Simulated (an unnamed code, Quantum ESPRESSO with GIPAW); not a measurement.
# CO2: from the crystal structure to its NMR spectrum, part 2 of 2

What would the 13C NMR spectrum of CO2 look like, and which site gives which line?

Quantum ESPRESSO with GIPAW; PBEsol.

So far. Step 3 (GIPAW: job nmr): An axis of order three or more runs through O(2) and C(2), so two principal values coincide and the skew is ±1. In this run the largest span is that of C(1) (site symmetry 2), with principal values -78.6, -78.2 and 271.0 ppm. On O(1) the most shielded direction lies along its short bond to C: a field along the bond can't mix the bonding orbital with those across it, so the paramagnetic term is smallest there.

## 4. Quadrupolar couplings

Level of this step: DFT, PBEsol, plane-wave PAW, default files, scalar-relativistic, field gradients (unnamed code).

17O has a quadrupole moment, which couples to the field gradient and broadens the lines. The gradient is a property of the ground-state density and needs no response; it is taken from a second code that counts the whole PAW charge. C_Q = eQV_zz/h, with Q = -0.02558 barn for 17O.

This step: DFT, PBEsol, plane-wave PAW, default files (PAW set soft_2), scalar-relativistic, field gradients (unnamed code), on the same atoms.

The input, input.yaml:

```yaml
crystal:
  lattice:
    - [4.8917483997, 2.8242522554, 4.0518269967]
    - [-4.8917483997, 2.8242522554, 4.0518269967]
    - [0.0, -5.6485045107, 4.0518269967]
  atoms:
    - { symbol: O, position: [0.8399654925, 0.9011335069, 0.3968317275] }
    - { symbol: O, position: [0.3968317275, 0.8399654925, 0.9011335069] }
    - { symbol: O, position: [0.9011335069, 0.3968317275, 0.8399654925] }
    - { symbol: O, position: [0.8968317275, 0.4011335069, 0.3399654925] }
    - { symbol: O, position: [0.3399654925, 0.8968317275, 0.4011335069] }
    - { symbol: O, position: [0.4011335069, 0.3399654925, 0.8968317275] }
    - { symbol: O, position: [0.1600345075, 0.0988664931, 0.6031682725] }
    - { symbol: O, position: [0.6031682725, 0.1600345075, 0.0988664931] }
    - { symbol: O, position: [0.0988664931, 0.6031682725, 0.1600345075] }
    - { symbol: O, position: [0.1031682725, 0.5988664931, 0.6600345075] }
    - { symbol: O, position: [0.6600345075, 0.1031682725, 0.5988664931] }
    - { symbol: O, position: [0.5988664931, 0.6600345075, 0.1031682725] }
    - { symbol: O, position: [0.5962745223, 0.5962745223, 0.5962745223] }
    - { symbol: O, position: [0.0962745223, 0.0962745223, 0.0962745223] }
    - { symbol: O, position: [0.4037254777, 0.4037254777, 0.4037254777] }
    - { symbol: O, position: [0.9037254777, 0.9037254777, 0.9037254777] }
    - { symbol: C, position: [0.25, 0.9978514143, 0.5021485857] }
    - { symbol: C, position: [0.5021485857, 0.25, 0.9978514143] }
    - { symbol: C, position: [0.9978514143, 0.5021485857, 0.25] }
    - { symbol: C, position: [0.0021485857, 0.4978514143, 0.75] }
    - { symbol: C, position: [0.75, 0.0021485857, 0.4978514143] }
    - { symbol: C, position: [0.4978514143, 0.75, 0.0021485857] }
    - { symbol: C, position: [0.5, 0.5, 0.5] }
    - { symbol: C, position: [0.0, 0.0, 0.0] }
kpoints:
  mp_grid: { grid: [3, 3, 3] }
scf:
  occupations: { method: fixed }
hamiltonian:
  xc: pbesol
  pseudopotentials: { kind: paw, frozen_core: stored }
output:
  forces: false
  stress: false
  efg: { quadrupole_moments_barn: { O: -0.02558 } }
```

Command:

```console
$ dft run input.yaml --threads 4 --pin off --max-ram 16384MiB --backend cpu --events-out ev --progress --plain --runs-dir out
```

Log:

```text
[... set-up, SCF cycles and energies left out ...]
--- PAW observables at the nuclei: V_zz in 10²¹ V/m², potentials from the cell's mean, atoms counted from 1 ---
  atom   1  O  V_zz =    +7.329270   η = 0.0156   by run symmetry: allowed   C_q = -4.5333 MHz
  atom   2  O  V_zz =    +7.329270   η = 0.0156   by run symmetry: allowed   C_q = -4.5333 MHz
  atom   3  O  V_zz =    +7.329270   η = 0.0156   by run symmetry: allowed   C_q = -4.5333 MHz
  atom   4  O  V_zz =    +7.329270   η = 0.0156   by run symmetry: allowed   C_q = -4.5333 MHz
  atom   5  O  V_zz =    +7.329270   η = 0.0156   by run symmetry: allowed   C_q = -4.5333 MHz
  atom   6  O  V_zz =    +7.329270   η = 0.0156   by run symmetry: allowed   C_q = -4.5333 MHz
  atom   7  O  V_zz =    +7.329270   η = 0.0156   by run symmetry: allowed   C_q = -4.5333 MHz
  atom   8  O  V_zz =    +7.329270   η = 0.0156   by run symmetry: allowed   C_q = -4.5333 MHz
  atom   9  O  V_zz =    +7.329270   η = 0.0156   by run symmetry: allowed   C_q = -4.5333 MHz
  atom  10  O  V_zz =    +7.329270   η = 0.0156   by run symmetry: allowed   C_q = -4.5333 MHz
  atom  11  O  V_zz =    +7.329270   η = 0.0156   by run symmetry: allowed   C_q = -4.5333 MHz
  atom  12  O  V_zz =    +7.329270   η = 0.0156   by run symmetry: allowed   C_q = -4.5333 MHz
  atom  13  O  V_zz =    +7.379073   η = 0.0000   by run symmetry: allowed   C_q = -4.5641 MHz
  atom  14  O  V_zz =    +7.379073   η = 0.0000   by run symmetry: allowed   C_q = -4.5641 MHz
  atom  15  O  V_zz =    +7.379073   η = 0.0000   by run symmetry: allowed   C_q = -4.5641 MHz
  atom  16  O  V_zz =    +7.379073   η = 0.0000   by run symmetry: allowed   C_q = -4.5641 MHz
  atom  17  C  V_zz =    -2.591252   η = 0.0008   by run symmetry: allowed
  atom  18  C  V_zz =    -2.591252   η = 0.0008   by run symmetry: allowed
  atom  19  C  V_zz =    -2.591252   η = 0.0008   by run symmetry: allowed
  atom  20  C  V_zz =    -2.591252   η = 0.0008   by run symmetry: allowed
  atom  21  C  V_zz =    -2.591252   η = 0.0008   by run symmetry: allowed
  atom  22  C  V_zz =    -2.591252   η = 0.0008   by run symmetry: allowed
  atom  23  C  V_zz =    -2.589603   η = 0.0000   by run symmetry: allowed
  atom  24  C  V_zz =    -2.589603   η = 0.0000   by run symmetry: allowed
[the lines on potentials at the nuclei are left out]
```

It took 4 s on 4 threads of Arm Neoverse V1, shared host; peak memory 0.89 GiB; 13 s of CPU time.

Among nuclei of half-integer spin the second-order effect is largest for 17O on O(2) (spin 5/2, C_Q -4.56 MHz): at 9.4 T it moves the centre of gravity of the MAS line by -42 ppm from δ_iso, and by a quarter of that at twice the field, by δ_Q = −(3/40)(C_Q/ν0)²(1 + η²/3)[I(I+1) − 3/4]/[I²(2I−1)²] × 10⁶ ppm with ν0 = 54.3 MHz.

## 5. Sites, surroundings and shifts

A shielding is counted from the bare nucleus and a shift from a reference compound, with the opposite sign. Here the reference is a mean over several measured solids, with the slope held at one.

Shifts follow from reference lines fitted to measured solids with this functional and these files. 13C: δ = (162.2 − σ), zero at TMS, fitted to 6 measured values, from C, KHCO3, Li2CO3, MgCO3, Na2CO3 and SiC, with a scatter of 0.77 ppm r.m.s., on σ without the shape term. Kinds of site that fitted badly were split off after the misses were seen, so the scatter is that of the points kept.

Covalently bonded atoms count as neighbours within 1.18 times the sum of their radii. Otherwise a cation's neighbours lie within 1.2 times its shortest bond (1.3 for large cations, each anion's radius taken off where they differ), and an anion's are the cations that count it.

| site | atom no. | atoms in cell | surroundings | bonds (Å) | δ_iso (ppm) | C_Q (MHz) | η_Q |
| --- | --- | --- | --- | --- | --- | --- | --- |
| O(1) | 1 | 12 | bound to C | 1.170 | - | -4.53 | 0.02 |
| O(2) | 13 | 4 | bound to C | 1.170 | - | -4.56 | 0.00 |
| C(1) | 17 | 6 | CO2 | 1.170 | 124.2 | - | - |
| C(2) | 23 | 2 | CO2 | 1.170 | 124.0 | - | - |

The 2 O sites spread over 1.8 ppm in shielding, from O(2) (least shielded) to O(1). The 2 C sites spread over 0.2 ppm in shielding, from C(1) (least shielded) to C(2).

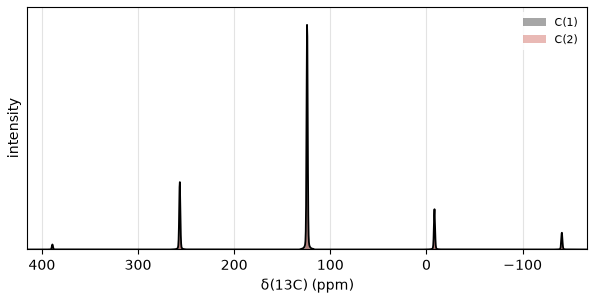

Simulated spectrum: 13C MAS at 20 kHz, 14.1 T (151.0 MHz), lines broadened by 1.3 ppm; rigid lattice, with dipolar and J couplings left out. Lines over 1.5 % of the strongest (ppm: area): 389.0: 0.02, 256.6: 0.30, 124.1: 1.00, -8.3: 0.18, -140.8: 0.08. Spinning sidebands lie 132.5 ppm apart.

At this broadening the 2 sites give 1 resolved isotropic line.

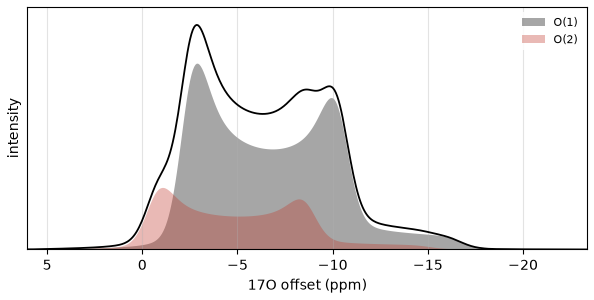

Simulated spectrum: 17O fast MAS, 23.5 T (135.7 MHz), central transition to second order, lines broadened by 1.5 ppm; the axis counts ppm from the isotropic position of O(1), as −Δσ; rigid lattice, with dipolar and J couplings and satellite transitions left out. Most prominent maxima (ppm: height): -2.9: 1.00, -9.8: 0.73.

## 6. What came out

```yaml
13c_shift: 124.2, 124.0 ppm
17o_shielding_without_shape_term: 172.4, 174.2 ppm
17o_size_of_c_q: 4.56, 4.53 MHz
```

13C has 2 sites, in the ratio 3:1: C(1) (CO2) at a shift of 124.2 and C(2) (CO2) at a shift of 124.0 ppm. The closest two lie 0.20 ppm apart, less than the scatter of the reference line; errors within one crystal cancel in part, but their order is not certain. No sound run at another cutoff or mesh is at hand, so convergence rests on the f-sum rule and on experience with these files. In PBE checks against another PAW code, field gradients made this way came out (cores as stored) 4 to 9 % larger on O (three silicas and corundum) and 6 % smaller on Al (corundum alone). This build of gipaw.x prints that it is not audited and that its numbers are no references by themselves. It also reports spline_ps as false although the input sets it; why was not traced. The field gradients use PAW files made for PBE. pw.x warned of eigenvalues not converged in some cycles of 1 ground-state run, which then met the threshold.

[Banner, clock, file and message-heading lines were taken out of the pw.x and gipaw.x logs.]

[Logs are printed without paths, hosts, clocks, repeated set-up lines and the standing remarks that a program may print on its own settings, such as how far it seeks lower states.]

[Hosts, paths, dates, database ids (printed as entryN), source tags and the programs' standing remarks are cut or masked in the printed files.]

[Where no reference line passes its bar on scatter, no shift is given, so a measured shift of this compound may stand uncompared.]

[This study's Quantum ESPRESSO runs used a patched development version (8.0dev).]
